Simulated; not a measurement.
**Single-point calculation, with input and output: Eu$_{2}$LuGa$_{3}$Cu$_{3}$ (part 1 of 2)**

Eu$_{2}$LuGa$_{3}$Cu$_{3}$ (18 atoms in the cell), computed with DFT PBEsol, scalar-relativistic, plane waves, PAW, spin-polarised.

The structure derives from a Materials Project entry. It belongs to a series of runs on one base structure; here: search for the state of the open shells. Figures and captions count atoms from 1; the log counts them from 0 in places.

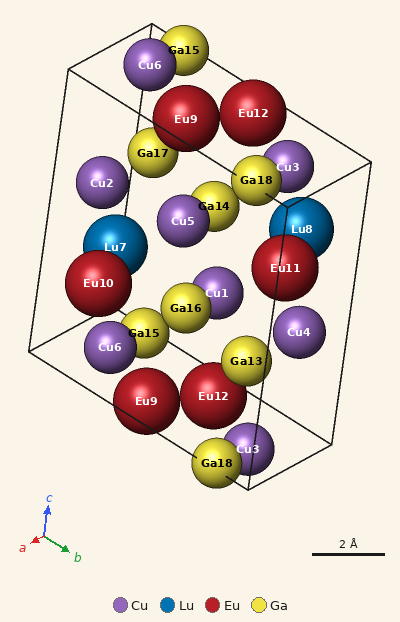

Fig. 1: The structure (spheres-only view of the cell of the calculation, seen slightly off an axis; atoms are numbered from 1 in the order of the input). An atom can appear more than once, as a periodic image.

Input file
```yaml
crystal:
  lattice:
    - [-4.8785899307, 0.0, -5.1129096849]
    - [-5.061239695, 0.0, 5.3405209552]
    - [4.9699148128, 6.506059481, -0.1138056351]
  atoms:
    - { symbol: Cu, position: [0.2320388566, 0.5061233636, 0.3324608053] }
    - { symbol: Cu, position: [0.8966797598, 0.1757411074, 0.6680856987] }
    - { symbol: Cu, position: [0.5641908436, 0.8348268227, -0.0058163098] }
    - { symbol: Cu, position: [0.0967626534, 0.8301935331, 0.3303158412] }
    - { symbol: Cu, position: [0.7677272384, 0.4956216831, 0.6679872267] }
    - { symbol: Cu, position: [0.4316815071, 0.1555551458, 0.0002892156] }
    - { symbol: Lu, position: [0.4218562443, 0.1143198155, 0.3345866262] }
    - { symbol: Lu, position: [0.0836238148, 0.7742152334, 0.6655476667] }
    - { symbol: Eu, position: [0.7504044701, 0.4421986784, 0.0015807728], spin: 6.0 }
    - { symbol: Eu, position: [0.9128152347, 0.223918507, 0.3373990587], spin: 6.0 }
    - { symbol: Eu, position: [0.5805540242, 0.8891794543, 0.6646847268], spin: 6.0 }
    - { symbol: Eu, position: [0.2401005322, 0.5536692547, -0.0066202932], spin: 6.0 }
    - { symbol: Ga, position: [0.7391667322, 0.8333124403, 0.3330768554] }
    - { symbol: Ga, position: [0.3994202733, 0.4969433065, 0.6612002683] }
    - { symbol: Ga, position: [0.0700756039, 0.1710148272, 0.0003419725] }
    - { symbol: Ga, position: [0.596355265, 0.50267358, 0.3359632228] }
    - { symbol: Ga, position: [0.2647672426, 0.1655674443, 0.6670837733] }
    - { symbol: Ga, position: [0.9280693629, 0.8300681292, 1.0009148844] }
basis:
  ecutwfc: 420
kpoints:
  mp_grid: { grid: [1, 1, 1], shift: [0.0, 0.0, 0.0] }
hamiltonian:
  xc: pbesol
scf:
  occupations: { method: gaussian, width: 0.05 }
output:
  forces: true
  stress: true
  eigenvalues: true
  populations: true
  hubbard: { sites: [{ species: Eu, l: f }] }
magnetization:
  spin_polarized: true
```

Run on 8 threads of Arm Neoverse V1, 24 GiB of memory available, shared host.

Command:
```bash
dft run input.yaml --threads 8 --pin off --max-ram 14336MiB --backend cpu --events-out ev --progress --plain --runs-dir out
```

What the program printed
```
Warning: where an SCF of this run starts from atoms to list the orders of its open shells, Eu (sites 8, 9, 10, 11, from 0) starts with 6.32 μB on its 4f shell, in the place of the 6.00 μB that the deck gives it: an open f shell starts with all that it can hold by Hund's first rule. To start from spheres of the given moment, type scf.initial_density.shell_occupations: []
Lu: projections on atomic orbitals take those of the free atom [Kr 4d10] 4f14 5s2 5p6 5d1 6s2, of charge +0.00 (hamiltonian.pseudopotentials.projection_atoms); the dataset's partial waves leave at most 5.1e-5 of an orbital's norm unspanned inside its sphere
Eu: projections on atomic orbitals take those of the free atom [Kr 4d10] 4f7 5s2 5p6 5d0 6s2, of charge +0.00 (hamiltonian.pseudopotentials.projection_atoms); the dataset's partial waves leave at most 1.0e-3 of an orbital's norm unspanned inside its sphere
Engine: dft, aarch64-unknown-linux-gnu
Pseudopotentials: kind: paw
Pseudopotential: Cu, paw, valence charge 19, recommended cutoff 420 eV (normal), Cu.paw
Pseudopotential: Lu, paw, valence charge 25, recommended cutoff 420 eV (normal), Lu.paw
Pseudopotential: Eu, paw, valence charge 17, recommended cutoff 420 eV (normal), Eu.paw
Pseudopotential: Ga, paw, valence charge 13, recommended cutoff 420 eV (normal), Ga.paw
Functional definition: PBEsol
  exchange = pbesol_x
  correlation = pbesol_c
Crystal: 18 atoms, lattice volume = 337.872 Å³
Basis set: ecut = 420 eV, 6593 PW (Γ), exchange–correlation on 96×100×120 points (8 copies of the dense FFT grid, shifted against one another)
Bands: 201, of which v1, the nominal top of the filled ones, is band 155 counted from 1 (154 counted from 0)
Symmetry: 1 space group operations
Space group: P1 (ITA 1), of the structure as read, at distance tolerance 7.0e-5 Å
Magnetic group: BNS 1.1 (UNI 1), of the structure as read, at distance tolerance 7.0e-5 Å
k-points: 1
Non-local potential: Cu, projectors of the file, l = 0: 3, l = 1: 2, l = 2: 3, l = 3: 1
Non-local potential: Lu, projectors of the file, l = 0: 3, l = 1: 2, l = 2: 2, l = 3: 3
Non-local potential: Eu, projectors of the file, l = 0: 3, l = 1: 2, l = 2: 2, l = 3: 3
Non-local potential: Ga, projectors of the file, l = 0: 2, l = 1: 2, l = 2: 3, l = 3: 1
PAW form: soft (Blöchl's): semilocal exchange-correlation on the pseudo side does not see the compensation charge
PAW frozen core: Cu, regenerated for the run's functional, and the local potential with it (the file was generated under x = pbe(κ = 0.804, μ = 0.2195149727645171), c = pbe(β = 0.06672455060314922))
PAW frozen core: Lu, regenerated for the run's functional, and the local potential with it (the file was generated under x = pbe(κ = 0.804, μ = 0.2195149727645171), c = pbe(β = 0.06672455060314922))
PAW frozen core: Eu, regenerated for the run's functional, and the local potential with it (the file was generated under x = pbe(κ = 0.804, μ = 0.2195149727645171), c = pbe(β = 0.06672455060314922))
PAW frozen core: Ga, regenerated for the run's functional, and the local potential with it (the file was generated under x = pbe(κ = 0.804, μ = 0.2195149727645171), c = pbe(β = 0.06672455060314922))
PAW one-centre angular grid: Cu, 590 points (default); XC on 64 Gauss nodes
PAW one-centre angular grid: Lu, 590 points (default); XC on 64 Gauss nodes
PAW one-centre angular grid: Eu, 590 points (default); XC on 64 Gauss nodes
PAW one-centre angular grid: Ga, 590 points (default); XC on 64 Gauss nodes
Initial density: superposition of atomic densities (chi_scale 0.1, normalization cell, long waves kept (reshape's long-wave potential 0.02 eV rms))
Starting moments: Σ|m| = 24 μB on 4 of 18 sites
Initial wavefunctions: pseudopotential atomic-orbital guess
Functional: x = pbesol(κ = 0.804, μ = 0.12345679012345678), c = pbesol(β = 0.046)
SCF iter   1: F=—  HF=-125915.294403 eV  |F-HF|=—  |Δ(HF+E_count)|=         —  Δρ=2.47e-1 (↑2.47e-1 ↓2.26e-1)  dr2=6.48e2  dr2_m=1.31e0  M=25.595 μB ∫|m|=28.071 μB  β_m=0.30  ethr=3.10e-3  ⟨swp⟩=5.5  Hψ=1744  notcnv=0
Mixer restart at iter 1: flushing history
preconditioner: auto → Kerker (q_TF=auto, 2.689 Å⁻¹)  [metal: Δε(μ)=0.017 eV  Ē_g=11.834 eV  σ=0.050 eV  W_gap=0.19  n_scr=114 (ndim 8)  ℏωp=31.9 eV  f_vac=0.000  D(μ)=52.18/eV (n_scr^D=828)]
spin=Collinear: Kerker preconditioning applied to the charge; magnetization (m = ρ↑ − ρ↓) channel mixes plain (no charge-response kernel on spin).
SCF iter   2: F=—  HF=-125915.642892 eV  |F-HF|=—  |Δ(HF+E_count)|=   3.48e-1  Δρ=1.12e-1 (↑1.12e-1 ↓1.06e-1)  dr2=8.49e1  dr2_m=2.97e-1  M=27.107 μB ∫|m|=27.136 μB  β_m=0.25  ethr=3.10e-3  ⟨swp⟩=5.0  Hψ=1367  notcnv=0  defer=57
SCF iter   3: F=—  HF=-125885.159508 eV  |F-HF|=—  |Δ(HF+E_count)|=    3.05e1  Δρ=4.31e-2 (↑4.31e-2 ↓3.79e-2)  dr2=1.20e1  dr2_m=2.83e-1  M=27.483 μB ∫|m|=27.510 μB  β_m=0.41  ethr=3.10e-3  ⟨swp⟩=4.0  Hψ=1299  notcnv=0  defer=57
SCF iter   4: F=—  HF=-125882.460255 eV  |F-HF|=—  |Δ(HF+E_count)|=    2.70e0  Δρ=1.82e-2 (↑1.67e-2 ↓1.82e-2)  dr2=3.31e0  dr2_m=1.38e-1  M=27.787 μB ∫|m|=27.839 μB  β_m=0.56  ethr=3.10e-3  ⟨swp⟩=3.5  Hψ=846  notcnv=0  defer=53
SCF iter   5: F=—  HF=-125882.944816 eV  |F-HF|=—  |Δ(HF+E_count)|=   4.85e-1  Δρ=1.95e-2 (↑1.95e-2 ↓1.85e-2)  dr2=3.17e0  dr2_m=4.05e-2  M=27.996 μB ∫|m|=28.064 μB  β_m=0.42  ethr=1.07e-3  ⟨swp⟩=3.5  Hψ=847  notcnv=0  defer=53
SCF iter   6: F=—  HF=-125882.918250 eV  |F-HF|=—  |Δ(HF+E_count)|=   2.66e-2  Δρ=1.46e-2 (↑1.35e-2 ↓1.46e-2)  dr2=1.76e0  dr2_m=1.34e-2  M=28.000 μB ∫|m|=28.098 μB  β_m=0.71  ethr=1.02e-3  ⟨swp⟩=2.5  Hψ=788  notcnv=0  defer=53
SCF iter   7: F=—  HF=-125882.902957 eV  |F-HF|=—  |Δ(HF+E_count)|=   1.53e-2  Δρ=5.59e-3 (↑5.59e-3 ↓4.41e-3)  dr2=2.94e-1  dr2_m=5.11e-3  M=28.000 μB ∫|m|=28.129 μB  β_m=0.63  ethr=5.69e-4  ⟨swp⟩=4.0  Hψ=841  notcnv=0  defer=54
SCF iter   8: F=—  HF=-125882.919632 eV  |F-HF|=—  |Δ(HF+E_count)|=         —  Δρ=5.13e-3 (↑4.64e-3 ↓5.13e-3)  dr2=1.84e-1  dr2_m=4.76e-3  M=28.000 μB ∫|m|=28.149 μB  β_m=0.63  ethr=9.47e-5  ⟨swp⟩=3.5  Hψ=1104  notcnv=0  defer=54
Mixer restart at iter 8: flushing history
SCF iter   9: F=—  HF=-125882.960576 eV  |F-HF|=—  |Δ(HF+E_count)|=   4.09e-2  Δρ=5.75e-3 (↑5.75e-3 ↓5.28e-3)  dr2=2.73e-1  dr2_m=9.78e-4  M=28.000 μB ∫|m|=28.152 μB  β_m=0.43  ethr=5.93e-5  ⟨swp⟩=3.5  Hψ=992  notcnv=0  defer=54
SCF iter  10: F=—  HF=-125882.881220 eV  |F-HF|=—  |Δ(HF+E_count)|=   7.94e-2  Δρ=1.26e-3 (↑1.26e-3 ↓8.44e-4)  dr2=1.88e-2  dr2_m=9.45e-4  M=28.000 μB ∫|m|=28.155 μB  β_m=0.73  ethr=5.93e-5  ⟨swp⟩=3.0  Hψ=1068  notcnv=0  defer=54
SCF iter  11: F=—  HF=-125882.890424 eV  |F-HF|=—  |Δ(HF+E_count)|=   9.20e-3  Δρ=8.62e-4 (↑8.62e-4 ↓8.10e-4)  dr2=7.17e-3  dr2_m=4.62e-5  M=28.000 μB ∫|m|=28.163 μB  β_m=0.57  ethr=6.06e-6  ⟨swp⟩=3.0  Hψ=801  notcnv=0  defer=57
SCF iter  12: F=—  HF=-125882.887606 eV  |F-HF|=—  |Δ(HF+E_count)|=   2.82e-3  Δρ=2.87e-4 (↑2.81e-4 ↓2.87e-4)  dr2=1.58e-3  dr2_m=2.55e-5  M=28.000 μB ∫|m|=28.165 μB  β_m=0.68  ethr=2.31e-6  ⟨swp⟩=3.0  Hψ=732  notcnv=0  defer=57
SCF iter  13: F=—  HF=-125882.887358 eV  |F-HF|=—  |Δ(HF+E_count)|=   2.48e-4  Δρ=2.65e-4 (↑2.65e-4 ↓2.15e-4)  dr2=4.18e-4  dr2_m=1.88e-5  M=28.000 μB ∫|m|=28.166 μB  β_m=0.55  ethr=5.10e-7  ⟨swp⟩=2.0  Hψ=734  notcnv=0  defer=57
SCF iter  14: F=—  HF=-125882.887287 eV  |F-HF|=—  |Δ(HF+E_count)|=   7.10e-5  Δρ=1.03e-4 (↑1.03e-4 ↓6.20e-5)  dr2=6.69e-5  dr2_m=5.12e-6  M=28.000 μB ∫|m|=28.166 μB  β_m=0.63  ethr=1.35e-7  ⟨swp⟩=3.0  Hψ=739  notcnv=0  defer=57
SCF iter  15: F=—  HF=-125882.888795 eV  |F-HF|=—  |Δ(HF+E_count)|=   1.51e-3  Δρ=8.32e-5 (↑8.32e-5 ↓8.09e-5)  dr2=6.24e-5  dr2_m=5.48e-7  M=28.000 μB ∫|m|=28.166 μB  β_m=0.62  ethr=2.16e-8  ⟨swp⟩=3.0  Hψ=762  notcnv=0  defer=57
SCF iter  16: F=—  HF=-125882.888800 eV  |F-HF|=—  |Δ(HF+E_count)|=   4.15e-6  Δρ=5.49e-5 (↑5.49e-5 ↓3.04e-5)  dr2=1.53e-5  dr2_m=1.53e-6  M=28.000 μB ∫|m|=28.165 μB  β_m=0.64  ethr=2.01e-8  ⟨swp⟩=2.0  Hψ=611  notcnv=0  defer=57
SCF iter  17: F=—  HF=-125882.888807 eV  |F-HF|=—  |Δ(HF+E_count)|=   7.83e-6  Δρ=2.02e-5 (↑2.02e-5 ↓1.66e-5)  dr2=3.34e-6  dr2_m=5.69e-8  M=28.000 μB ∫|m|=28.165 μB  β_m=0.71  ethr=4.94e-9  ⟨swp⟩=2.5  Hψ=689  notcnv=0  defer=57
SCF iter  18: F=—  HF=-125882.888809 eV  |F-HF|=—  |Δ(HF+E_count)|=   1.53e-6  Δρ=1.56e-5 (↑1.56e-5 ↓1.53e-5)  dr2=2.66e-6  dr2_m=1.74e-8  M=28.000 μB ∫|m|=28.165 μB  β_m=0.66  ethr=1.08e-9  ⟨swp⟩=3.0  Hψ=828  notcnv=0  defer=57
SCF iter  19: F=—  HF=-125882.888809 eV  |F-HF|=—  |Δ(HF+E_count)|=   1.81e-8  Δρ=1.51e-5 (↑1.51e-5 ↓1.13e-5)  dr2=2.09e-6  dr2_m=4.54e-8  M=28.000 μB ∫|m|=28.165 μB  β_m=0.65  ethr=8.59e-10  ⟨swp⟩=2.5  Hψ=681  notcnv=0  defer=57
SCF iter  20: F=—  HF=-125882.888809 eV  |F-HF|=—  |Δ(HF+E_count)|=   4.51e-8  Δρ=7.01e-6 (↑7.01e-6 ↓6.46e-6)  dr2=6.15e-7  dr2_m=3.10e-9  M=28.000 μB ∫|m|=28.165 μB  β_m=0.55  ethr=6.74e-10  ⟨swp⟩=2.5  Hψ=721  notcnv=0  defer=57
SCF iter  21: F=—  HF=-125882.888809 eV  |F-HF|=—  |Δ(HF+E_count)|=   9.52e-8  Δρ=3.40e-6 (↑3.40e-6 ↓3.15e-6)  dr2=1.57e-7  dr2_m=9.30e-10  M=28.000 μB ∫|m|=28.165 μB  β_m=0.63  ethr=1.98e-10  ⟨swp⟩=3.0  Hψ=702  notcnv=0  defer=57
SCF iter  22: F=—  HF=-125882.888809 eV  |F-HF|=—  |Δ(HF+E_count)|=   3.10e-9  Δρ=1.67e-6 (↑1.67e-6 ↓1.53e-6)  dr2=3.51e-8  dr2_m=3.61e-10  M=28.000 μB ∫|m|=28.165 μB  β_m=0.61  ethr=5.07e-11  ⟨swp⟩=2.5  Hψ=710  notcnv=0  defer=57
SCF iter  23: F=—  HF=-125882.888809 eV  |F-HF|=—  |Δ(HF+E_count)|=   6.27e-9  Δρ=1.56e-6 (↑1.56e-6 ↓1.32e-6)  dr2=1.99e-8  dr2_m=5.96e-10  M=28.000 μB ∫|m|=28.165 μB  β_m=0.49  ethr=1.13e-11  ⟨swp⟩=2.0  Hψ=712  notcnv=0  defer=57
SCF iter  24: F=—  HF=-125882.888809 eV  |F-HF|=—  |Δ(HF+E_count)|=   5.24e-9  Δρ=5.80e-6 (↑5.80e-6 ↓3.68e-7)  dr2=1.22e-7  dr2_m=2.57e-8  M=28.000 μB ∫|m|=28.165 μB  β_m=0.52  ethr=6.42e-12  ⟨swp⟩=3.0  Hψ=711  notcnv=0  defer=57
SCF iter  25: F=-125882.888809 eV  HF=-125882.888809 eV  |F-HF|=9.73e-8  |Δ(HF+E_count)|=   2.15e-9  Δρ=4.93e-6 (↑4.93e-6 ↓4.67e-7)  dr2=9.58e-8  dr2_m=1.82e-8  M=28.000 μB ∫|m|=28.165 μB  ethr=6.42e-12  ⟨swp⟩=13.5  Hψ=2495  notcnv=0
SCF 1 converged in 25 iterations: F = -125882.888809 eV  dr2 = 9.58e-8
  greatest PAW one-centre occupation: 1.001 electrons in one spin orbital (limit 2), on the Eu atom at site 11 (counted from 0), in its partial waves of l = 0
```

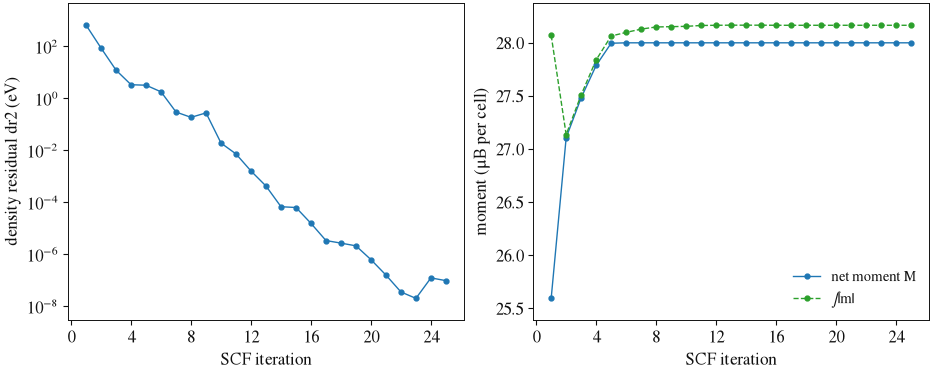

Fig. 2: Convergence of the self-consistent field: density residual dr2 and magnetic moment against the SCF iteration. The residual comes down, with one marked jump up, by a factor of about 6, at step 24. The net moment goes from 25.6 to 28.0 μB per cell.

```
WARN: an SCF from ferrimagnetic starting moments (0.00, 0.00, 0.00, 0.00, 0.00, 0.00, 0.00, 0.00, 6.52, 6.50, 6.50, -6.51, 0.00, 0.00, 0.00, 0.00, 0.00, 0.00 Bohr magnetons, atom by atom) was not made, by what the run has read of turns of its moments that order reads lower: the deck asks for what bars it, or types moments that do (magnetization.spin_polarized, in the input reference, names some of the keys), or the run goes by scf.lower_state_search: light, the default, which as a rule tries one only behind a close that has lost an order of both signs, or on which an open d or half-filled 4f shell of a PAW file has lost a moment that was set nearer to Hund's than to what is left; or, under a Hubbard U, one that names an f shell that the input leaves bare beside given moments, or a larger moment for a shell of low spin that is given one. standard, with a start from the atoms, tries one behind each close (in a relaxation, ahead of its steps or at their end). To set out from that order, type those moments (crystal.atoms[].spin; where shells were raised to Hund's moment, beside crystal.symmetry.detect: false) under scf.lower_state_search: light. The bands of the close that named these starting moments, or of the one ahead of a search that led to it (under cold or Methfessel-Paxton smearing those of the Gaussian ahead of it) read a cost of -45.00 meV for the turn to them, carried on from a small turn
SCF converged after 25 iterations
Magnetization: 28.0000 μB (169.0000 up, 141.0000 down)
Absolute magnetization: 28.2117 μB (∫|ρ↑−ρ↓|, with the PAW one-centre terms)
Spin contamination: 0.0782 ħ² per cell (⟨S²⟩ above its minimum at these occupations)
Per-site moments (μB) at R_I (Å): [(0.0075758699537802985, 1.0277985937142406), (0.009541230057339598, 1.0322659512738894), (0.009026094864978504, 1.0341592882170862), (0.0036511787191392457, 1.0157409614818096), (0.003301043543412881, 1.0293229022982777), (0.000822710566763023, 1.0426204267559305), (0.016533858749700866, 1.1992826237554397), (0.022551981774987313, 1.2131973630855781), (6.642932360708761, 1.2183118610853403), (6.615841777019666, 1.2054072479113294), (6.617166299514502, 1.2114638171848886), (6.597498908252051, 1.1967297977378775), (0.014835054314964558, 1.0452821629165108), (0.01172442810553563, 1.0277985937142406), (0.002873203087363301, 1.028818659804952), (0.013565142589529724, 1.034880404417867), (0.015241113288172252, 1.0362386005484325), (0.013649854468488026, 1.0157409614818096)]
Free energy (F): -125882.888809 eV
Harris-Foulkes:  -125882.888809 eV  (|F-HF|=9.73e-8)
Internal energy: -125882.887134 eV  (E = F + TS)
E sigma→0 (E₀):  -125882.887971 eV
Entropy (-TS):   -0.001675 eV (-0.093 meV/atom)
Fermi energy:    13.779149 eV
--- Per-component energies (eV) ---
  E_band       = -2280.730851
  E_kinetic    = 4772.860684
  E_local      = -59386.949789  (includes V_loc(G=0)·N_el)
  E_nonlocal   = 7890.137086
  E_hartree    = 26055.019394
  E_xc         = -2105.443877
  E_vxc        = -2395.247943  (∫ρ·V_xc dr)
  E_paw        = -61058.372873  (= ΣΔE_a)
  E_vpaw       = -5271.564752  (= ΣTr[D̂ρ^β])
  E_aug_tail   = 0.000800  (compensation charges beyond the density's cutoff)
  E_ewald      = -42061.285298
  E_core_change = 11.146740  (= ΣΔE_core)
  E_smearing   = -0.001675  (= −TS)
  E_closure    = 0.000000  (closes the sum)
  Σ components = -125882.888809   (vs F -125882.888809, Δ=0.00e0)
```

Run time: the PBEsol single point behind this (18 atoms in its input) took 8.2 s (wall time) on 8 threads of Arm Neoverse V1. The machine was shared with other jobs. The program was a development build.
